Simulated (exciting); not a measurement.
# ZnS (Wurtzite-2H): the S L₂,₃ edge from the Bethe–Salpeter equation, part 2 of 3

Wanted: the near-edge spectrum and the bound core excitons at the S L₂,₃ edge of ZnS (Wurtzite-2H).

exciting sodium; X-ray absorption, core-level Bethe-Salpeter equation, exchange and statically screened direct term, Tamm-Dancoff, all-electron LAPW+lo LDA.

So far. Step 3 (A richer basis for the empty states): Against the first ground state the total energy moves by -11 meV an atom and the gap by 0.00 eV.

The database entry behind the starting cell differs from later determinations by our own check (about 0.4 % short), so it need not match the best structure at ambient conditions.

### 4. Screening, kernels and BSE for S atom 3

The absorber has 3 Zn at 2.31 Å and 1 Zn at 2.40 Å (distorted tetrahedral, site symmetry 3m).

File input.xml:

```
<input>
  <title>ZnS</title>
  <structure speciespath="." autormt="false" epslat="1.0e-5">
    <crystal>
      <basevect>7.2017462596 0.0000000000 0.0000000000</basevect>
      <basevect>-3.6008731298 6.2368952124 0.0000000000</basevect>
      <basevect>0.0000000000 0.0000000000 11.7805526588</basevect>
    </crystal>
    <species speciesfile="Zn.xml" rmt="2.240">
      <atom coord="0.6666666667 0.3333333333 0.5000000000"/>
      <atom coord="0.3333333333 0.6666666667 0.0000000000"/>
    </species>
    <species speciesfile="S.xml" rmt="2.002">
      <atom coord="0.6666666667 0.3333333333 0.8850000000"/>
      <atom coord="0.3333333333 0.6666666667 0.3850000000"/>
    </species>
  </structure>
  <groundstate do="skip" xctype="LDA_PW" ngridk="5 5 2" rgkmax="7" gmaxvr="14" nempty="8" swidth="0.001" maxscl="100" epsengy="1e-5"/>
  <xs xstype="BSE" ngridk="4 4 2" ngridq="4 4 2" vkloff="0.097 0.273 0.493" rgkmax="7" nempty="32" gqmax="3" lmaxapwwf="5" lmaxemat="3" broad="0.01654" tevout="true">
    <energywindow intv="5.107 6.770" points="452"/>
    <screening screentype="full" nempty="55"/>
    <BSE xas="true" xasspecies="2" xasatom="1" xasedge="L23" bsetype="singlet" nstlxas="1 28"/>
    <qpointset>
      <qpoint>0 0 0</qpoint>
    </qpointset>
    <plan>
      <doonly task="xsgeneigvec"/>
      <doonly task="writepmatxs"/>
      <doonly task="scrgeneigvec"/>
      <doonly task="scrwritepmat"/>
      <doonly task="screen"/>
      <doonly task="scrcoulint"/>
    </plan>
  </xs>
</input>
```

File input.xml for the exchange start (cutoff and plan only):

```
  gqmax="2.5"
  <plan>
    <doonly task="exccoulint"/>
  </plan>
```

File input.xml for the last start (plan only):

```
  <plan>
    <doonly task="bse"/>
  </plan>
```

Launch:

```bash
$ OMP_NUM_THREADS=1 mpirun -n 2 exciting
$ OMP_NUM_THREADS=1 mpirun -n 2 exciting
$ OMP_NUM_THREADS=2 exciting
```

Numbers of over 12 decimals in the logs are rounded to 6 here.

Log:

```text
| EXCITING SODIUM started for task xsgeneigvec ( 301)                          =
One-shot GS runs for BSE calculations
One-shot GS runs for k+qmt/2 grids
Info(xsgeneigvec): Generating eigenvectors for Q-point      1
Info(xsgeneigvec): Generation of eigenvectors finished
| EXCITING SODIUM started for task writepmatxs ( 320)                          =
Info(writepmatxs): Momentum matrix elements finished
| EXCITING SODIUM started for task scrgeneigvec ( 401)                         =
One-shot GS runs for BSE calculations
One-shot GS runs for k+qmt/2 grids
Info(xsgeneigvec): Generating eigenvectors for Q-point      1
Using screening GS parameters.
Info(xsgeneigvec): Generation of eigenvectors finished
| EXCITING SODIUM started for task scrwritepmat ( 420)                         =
Info(writepmatxs): Momentum matrix elements finished
Info(scrwritepmat): Momentum matrix elements for screening finished
| EXCITING SODIUM started for task screen ( 430)                               =
Info(screenlauncher): Calculating screening for unshifted q-grid.
Info(screenlauncher): Number of q points:       8
Info(screenlauncher): lowest (partially)  unoccupied state:     25
Info(screenlauncher): highest (partially) occupied state  :     24
Info(screenlauncher): number of occupied states considered:   24
Info(screenlauncher): number of unoccupied states considered:   56
Info(screenlauncher): Starting loop over q-points
Info(screenlauncher): Screening for unshifted q-grid finished
Info(screenlauncher): Screening finished
| EXCITING SODIUM started for task scrcoulint ( 440)                           =
Info(scrcoulintlauncher): Setting up screened Coulomb interaction matrix W.
Info(scrcoulintlauncher): Using momentum transfer vectors from list :   1 to  1
Info(scrcoulintlauncher): Calculating screened Coulomb interaction matrix W
Info(scrcoulintlauncher): Momentum transfer list index: iqmt=  1
Info(scrcoulintlauncher): Momentum transfer: vqmtl=   0.000   0.000   0.000
Info(scrcoulintlauncher): Calculating RR block of W
Info(scrcoulint): Inspecting occupations...
Info(setranges_modxs): Number of non-reduced k-points:       32
Info(setranges_modxs): Number of states considered:       57
Info(setranges_modxs): Number of (partially) occupied states:       10
Info(setranges_modxs): Highest (partially) occupied states:       24
Info(setranges_modxs): Number of (partially) unoccupied states:       33
Info(setranges_modxs): Lowest (partially) unoccupied states:       25
Info(scrcoulint): Selecting transitions...
Info(select_transitions): Inspecting transitions in the  band interval:
  lowest occupied state:   5
  highest occupied state:  10
  lowest unoccupied state:  25
  highest unoccupied state:  52
  Opening gap with a scissor of:      0.000/H      0.000/eV
Info(select_transitions): Number of participating transitions:    5376
Info(scrcoulint): Size of file SCCLI will be about     0.222061 GB
Info(scrcoulint): Using q-grid
Info(scrcoulint): Number of reduced q-points:      8
Info(scrcoulint): Number of non-reduced q-points:     32
Info(scrcoulint): Calculating W(G1,G2,qr) fourier coefficients
Info(scrcoulint): Calculating W matrix elements
Info(scrcoulintlauncher): Screened coulomb interaction finished for iqmt=   1
| EXCITING SODIUM started for task exccoulint ( 441)                           =
Info(exccoulintlauncher): Setting up exchange interaction matrix V.
Info(exccoulintlauncher): Using momentum transfer vectors from list :   1 to  1
Info(exccoulintlauncher):Calculating exchange interaction matrix V
Info(exccoulintlauncher): Momentum transfer list index: iqmt=  1
Info(exccoulintlauncher): Momentum transfer: vqmtl=   0.000   0.000   0.000
Info(exccoulintlauncher): Calculating RR block of V
Info(exccoulint): Inspecting occupations...
Info(setranges_modxs): Number of non-reduced k-points:       32
Info(setranges_modxs): Number of states considered:       57
Info(setranges_modxs): Number of (partially) occupied states:       10
Info(setranges_modxs): Highest (partially) occupied states:       24
Info(setranges_modxs): Number of (partially) unoccupied states:       33
Info(setranges_modxs): Lowest (partially) unoccupied states:       25
Info(exccoulint): Selecting transitions...
Info(select_transitions): Inspecting transitions in the  band interval:
  lowest occupied state:   5
  highest occupied state:  10
  lowest unoccupied state:  25
  highest unoccupied state:  52
  Opening gap with a scissor of:      0.000/H      0.000/eV
Info(select_transitions): Number of participating transitions:    5376
Info(exccoulint): Size of file EXCLI will be about     0.222061 GB
Info(exccoulint): Generating plane wave matrix elements for momentum transfer iqmt=   1
  Timing (in seconds)	   :    1379.563
Info(exccoulint): Generating V matrix elements
Info(exccoulint): Zeroing Coulomb potential at G+qmt index:  1
Info(exccoulintlauncher): Exchange interaction finished for iqmt=   1
| EXCITING SODIUM started for task bse ( 445)                                  =
Info(bselauncher): Init time:    0.901769
Info(bselauncher): Setting up and diagonalizing BSE Hamiltonian.
Info(bselauncher): Using momentum transfer vectors from list :   1 to  1
Info(bselauncher): Distributing qmt-points over   1 processes.
Info(bselauncher): BSE type: singlet
Info(bselauncher): Momentum transfer list index: iqmt=  1
Info(bselauncher): Momentum transfer: vqmtl=   0.000   0.000   0.000
Info(bse): Inspecting occupations...
Info(setranges_modxs): Number of non-reduced k-points:       32
Info(setranges_modxs): Number of states considered:       57
Info(setranges_modxs): Number of (partially) occupied states:       10
Info(setranges_modxs): Highest (partially) occupied states:       24
Info(setranges_modxs): Number of (partially) unoccupied states:       33
Info(setranges_modxs): Lowest (partially) unoccupied states:       25
Info(select_transitions): Inspecting transitions in the  band interval:
  lowest occupied state:   5
  highest occupied state:  10
  lowest unoccupied state:  25
  highest unoccupied state:  52
  Opening gap with a scissor of:      0.000/H      0.000/eV
Info(select_transitions): Number of participating transitions:    5376
Info(bse): Selecting transitions...
Info(bse):bsegap (eV):   152.168389
Info(bse): Assembling BSE matrix
  RR/RA blocks of global BSE-Hamiltonian:
  Size of the Hamiltonian:    5376
  Number of k-points:      32
  Distributing matrix to   1 processes
  Local matrix shape   5376 x  5376
Info(bse): max local RAM needed for BSE matrices ~     0.430664 GB
Info(setup_bse_block): Setting up RR part of hamiltonian
Info(setup_bse_block): Singlet spin state
Info(bse): Diagonalizing RR Hamiltonian (TDA)
Info(bse): Invoking Lapack routine ZHEEVR
      5376 eigen solutions found in the interval:
         i1=       1 i2=    5376
Info(bse): Writing excition energies and oscillator strengths to text file.
Info(makespectrum_dist): Making spectrum using formula for coupling with time reversed AR basis.
Info(makespectrum_dist): Using formalism for vanishing momentum transfer.
Info(writederived): Writing quantities derived from the macroscopic dielectric function.
Info(bselauncher): Spectrum finished for iqmt=  1
Info(bselauncher): All done for BSE type singlet
```

Run time: 37 min. Hardware: 2 MPI ranks of Arm Neoverse N1, shared host.

Wall time by task: xsgeneigvec 9.7 s, writepmatxs 12 s, scrgeneigvec 8.6 s, scrwritepmat 5 s, screen 4.1 min, scrcoulint 6.3 min, exccoulint 23 min, bse 3.3 min.

The S L₂,₃ spectrum of S atom 3 (energy from the Kohn–Sham onset, core level to the lowest empty state found on the meshes used, 150.97 eV; the ground-state mesh sets it, and the shifted mesh has its lowest transition 1.20 eV above it; Im ε scaled to the maximum of the singlet run; cut below the end of the band set):

```csv
E (eV),isotropic,ε ⊥ c,ε ∥ c
-3.0,0.02,0.02,0.02
-2.0,0.04,0.04,0.04
-1.0,0.07,0.07,0.08
0.0,0.32,0.30,0.34
1.0,0.41,0.42,0.39
2.0,0.39,0.40,0.39
3.0,0.50,0.50,0.50
4.0,0.48,0.49,0.48
5.0,0.45,0.45,0.45
6.0,0.46,0.46,0.46
7.0,0.60,0.59,0.62
8.0,0.61,0.60,0.62
9.0,0.61,0.62,0.60
10.0,0.99,0.98,1.01
11.0,0.92,0.91,0.94
12.0,0.77,0.78,0.74
13.0,0.76,0.76,0.75
14.0,0.82,0.82,0.82
15.0,0.86,0.86,0.86
16.0,0.72,0.72,0.73
17.0,0.64,0.64,0.63
18.0,0.64,0.63,0.65
```

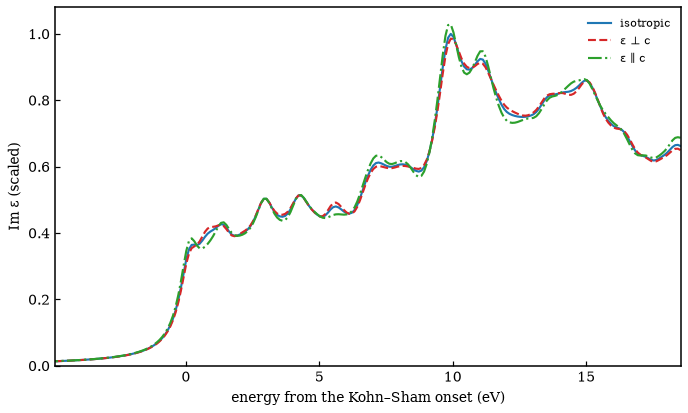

The S L₂,₃ edge of S atom 3.

Maxima (height): 3.0 eV (0.50), 4.3 eV (0.51), 5.6 eV (0.48), 7.2 eV (0.61), 9.9 eV (1.00), 11.0 eV (0.92) and 15.0 eV (0.86); 1 lower ones aren't listed.

The Hamiltonian has 5376 rows. The lowest groups of eigenvalues and the brightest ones, on the scale above (the program counts from the shifted mesh's onset, 1.20 eV higher). Core spinors bring spin-forbidden partners, so dark means forbidden by spin or by symmetry, and the shifted mesh splits states that symmetry would keep together:

```csv
energy (eV),states within 10 meV,relative strength
0.122,4,1.00
0.616,2,0.12
0.631,2,0.100
0.708,2,0.062
0.721,2,0.085
0.806,4,0.062
1.388,3,0.34
9.629,4,0.34
9.818,4,0.25
9.840,7,0.22
10.886,10,0.19
17.282,14,0.22
```

### 5. Independent particles

input.xml: that of step 4 with these lines changed.

```diff
@@ -21,3 +21,3 @@
     <screening screentype="full" nempty="55"/>
-    <BSE xas="true" xasspecies="2" xasatom="1" xasedge="L23" bsetype="singlet" nstlxas="1 28"/>
+    <BSE xas="true" xasspecies="2" xasatom="1" xasedge="L23" bsetype="IP" nstlxas="1 28"/>
     <qpointset>
@@ -26,8 +26,3 @@
     <plan>
-      <doonly task="xsgeneigvec"/>
-      <doonly task="writepmatxs"/>
-      <doonly task="scrgeneigvec"/>
-      <doonly task="scrwritepmat"/>
-      <doonly task="screen"/>
-      <doonly task="scrcoulint"/>
+      <doonly task="bse"/>
     </plan>
```

Launch:

```bash
$ OMP_NUM_THREADS=2 exciting
```

Log:

```text
| EXCITING SODIUM started for task bse ( 445)                                  =
Info(bselauncher): Init time:    0.909456
Info(bselauncher): Setting up and diagonalizing BSE Hamiltonian.
Info(bselauncher): Using momentum transfer vectors from list :   1 to  1
Info(bselauncher): Distributing qmt-points over   1 processes.
Info(bselauncher): BSE type: IP
Info(bselauncher): Momentum transfer list index: iqmt=  1
Info(bselauncher): Momentum transfer: vqmtl=   0.000   0.000   0.000
Info(bse): Inspecting occupations...
Info(setranges_modxs): Number of non-reduced k-points:       32
[...]
highest unoccupied state:  52
  Opening gap with a scissor of:      0.000/H      0.000/eV
Info(select_transitions): Number of participating transitions:    5376
Info(bse): Selecting transitions...
Info(bse):bsegap (eV):   152.168389
Info(bse): IP requested, nothing much to do
Info(bse): Writing excition energies and oscillator strengths to text file.
Info(makespectrum_dist): Making spectrum using formula for coupling with time reversed AR basis.
Info(makespectrum_dist): Using formalism for vanishing momentum transfer.
Info(writederived): Writing quantities derived from the macroscopic dielectric function.
Info(bselauncher): Spectrum finished for iqmt=  1
Info(bselauncher): All done for BSE type IP
```

The job ended after 3 s (2 threads).

Maxima (height): 5.0 eV (0.39), 6.2 eV (0.37), 8.4 eV (0.45), 12.1 eV (0.80) and 15.9 eV (0.96); 1 lower ones aren't listed. The spectrum differs from the singlet run by 32 % r.m.s. Moving the earlier curve by +2.1 eV leaves 17 %. The highest maximum lies at 15.9 eV (0.96), against 9.9 eV (1.00).

### 6. Exchange alone

input.xml: that of step 5 with these lines changed.

```diff
@@ -21,3 +21,3 @@
     <screening screentype="full" nempty="55"/>
-    <BSE xas="true" xasspecies="2" xasatom="1" xasedge="L23" bsetype="IP" nstlxas="1 28"/>
+    <BSE xas="true" xasspecies="2" xasatom="1" xasedge="L23" bsetype="RPA" nstlxas="1 28"/>
     <qpointset>
```

Launch:

```bash
$ OMP_NUM_THREADS=2 exciting
```

Log:

```text
| EXCITING SODIUM started for task bse ( 445)                                  =
Info(bselauncher): Init time:    0.904532
Info(bselauncher): Setting up and diagonalizing BSE Hamiltonian.
Info(bselauncher): Using momentum transfer vectors from list :   1 to  1
Info(bselauncher): Distributing qmt-points over   1 processes.
Info(bselauncher): BSE type: RPA
Info(bselauncher): Momentum transfer list index: iqmt=  1
Info(bselauncher): Momentum transfer: vqmtl=   0.000   0.000   0.000
Info(bse): Inspecting occupations...
Info(setranges_modxs): Number of non-reduced k-points:       32
[...]
Info(setup_bse_block): Setting up RR part of hamiltonian
Info(setup_bse_block): Using RPA approximation
Info(bse): Diagonalizing RR Hamiltonian (TDA)
Info(bse): Invoking Lapack routine ZHEEVR
      5376 eigen solutions found in the interval:
         i1=       1 i2=    5376
Info(bse): Writing excition energies and oscillator strengths to text file.
Info(makespectrum_dist): Making spectrum using formula for coupling with time reversed AR basis.
Info(makespectrum_dist): Using formalism for vanishing momentum transfer.
Info(writederived): Writing quantities derived from the macroscopic dielectric function.
Info(bselauncher): Spectrum finished for iqmt=  1
Info(bselauncher): All done for BSE type RPA
```

Run time: 3.3 min. Hardware: 2 threads.

Maxima (height): 5.0 eV (0.37), 6.2 eV (0.35), 8.4 eV (0.42), 12.1 eV (0.76) and 16.0 eV (0.94); 1 lower ones aren't listed. Against the independent-particle run the r.m.s. difference is 4 %.

### 7. Broadening

Changed against the first singlet run: half width (eV) from 0.45 to 1.35.

input.xml: that of step 6 with these lines changed.

```diff
@@ -18,6 +18,6 @@
   <groundstate do="skip" xctype="LDA_PW" ngridk="5 5 2" rgkmax="7" gmaxvr="14" nempty="8" swidth="0.001" maxscl="100" epsengy="1e-5"/>
-  <xs xstype="BSE" ngridk="4 4 2" ngridq="4 4 2" vkloff="0.097 0.273 0.493" rgkmax="7" nempty="32" gqmax="3" lmaxapwwf="5" lmaxemat="3" broad="0.01654" tevout="true">
+  <xs xstype="BSE" ngridk="4 4 2" ngridq="4 4 2" vkloff="0.097 0.273 0.493" rgkmax="7" nempty="32" gqmax="3" lmaxapwwf="5" lmaxemat="3" broad="0.04961" tevout="true">
     <energywindow intv="5.107 6.770" points="452"/>
     <screening screentype="full" nempty="55"/>
-    <BSE xas="true" xasspecies="2" xasatom="1" xasedge="L23" bsetype="RPA" nstlxas="1 28"/>
+    <BSE xas="true" xasspecies="2" xasatom="1" xasedge="L23" bsetype="singlet" nstlxas="1 28"/>
     <qpointset>
```

Launch:

```bash
$ OMP_NUM_THREADS=2 exciting
```

Log:

```text
| EXCITING SODIUM started for task bse ( 445)                                  =
Info(bselauncher): Init time:    0.899942
Info(bselauncher): Setting up and diagonalizing BSE Hamiltonian.
Info(bselauncher): Using momentum transfer vectors from list :   1 to  1
Info(bselauncher): Distributing qmt-points over   1 processes.
Info(bselauncher): BSE type: singlet
Info(bselauncher): Momentum transfer list index: iqmt=  1
Info(bselauncher): Momentum transfer: vqmtl=   0.000   0.000   0.000
Info(bse): Inspecting occupations...
[...]
Info(setup_bse_block): Setting up RR part of hamiltonian
Info(setup_bse_block): Singlet spin state
Info(bse): Diagonalizing RR Hamiltonian (TDA)
Info(bse): Invoking Lapack routine ZHEEVR
      5376 eigen solutions found in the interval:
         i1=       1 i2=    5376
Info(bse): Writing excition energies and oscillator strengths to text file.
Info(makespectrum_dist): Making spectrum using formula for coupling with time reversed AR basis.
Info(makespectrum_dist): Using formalism for vanishing momentum transfer.
Info(writederived): Writing quantities derived from the macroscopic dielectric function.
Info(bselauncher): Spectrum finished for iqmt=  1
Info(bselauncher): All done for BSE type singlet
```

Elapsed: 3.2 min, on 2 threads.

The spectrum differs from the singlet run by 12 % r.m.s. The highest maximum lies at 10.7 eV (0.78), against 9.9 eV (1.00). Only the width of each line changes; the area stays. A table step wider than the lines misses their tops.

```csv
E (eV),first run,this run
-8.0,0.01,0.02
-7.0,0.01,0.03
-6.0,0.01,0.03
-5.0,0.01,0.04
-4.0,0.02,0.05
-3.0,0.02,0.07
-2.0,0.04,0.09
-1.0,0.07,0.15
0.0,0.32,0.26
1.0,0.41,0.34
2.0,0.39,0.39
3.0,0.50,0.42
4.0,0.48,0.45
5.0,0.45,0.46
6.0,0.46,0.49
7.0,0.60,0.54
8.0,0.61,0.59
9.0,0.61,0.66
10.0,0.99,0.76
11.0,0.92,0.78
12.0,0.77,0.75
13.0,0.76,0.73
14.0,0.82,0.74
15.0,0.86,0.73
16.0,0.72,0.68
17.0,0.64,0.63
18.0,0.64,0.60
```

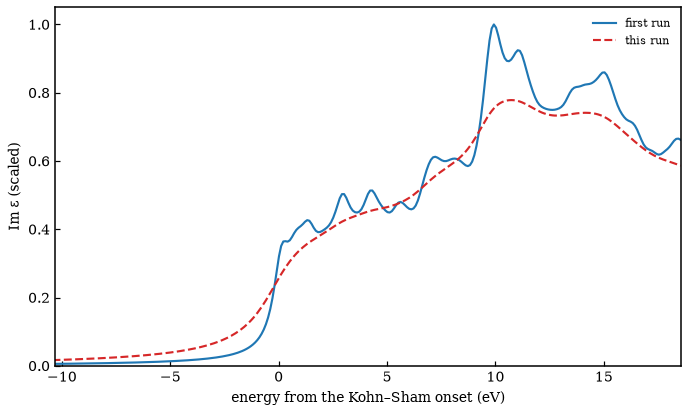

This run beside the first singlet run.

(Part 2 of 3 ends here.)

[Banner, clock and machine lines of the logs are left out without a mark of their own.]

[Logs are printed without paths, hosts, clocks, repeated set-up lines and the standing remarks that a program may print on its own settings, such as how far it seeks lower states.]

[Hosts, paths, dates, database ids (printed as entryN), source tags and the programs' standing remarks are cut or masked in the printed files.]
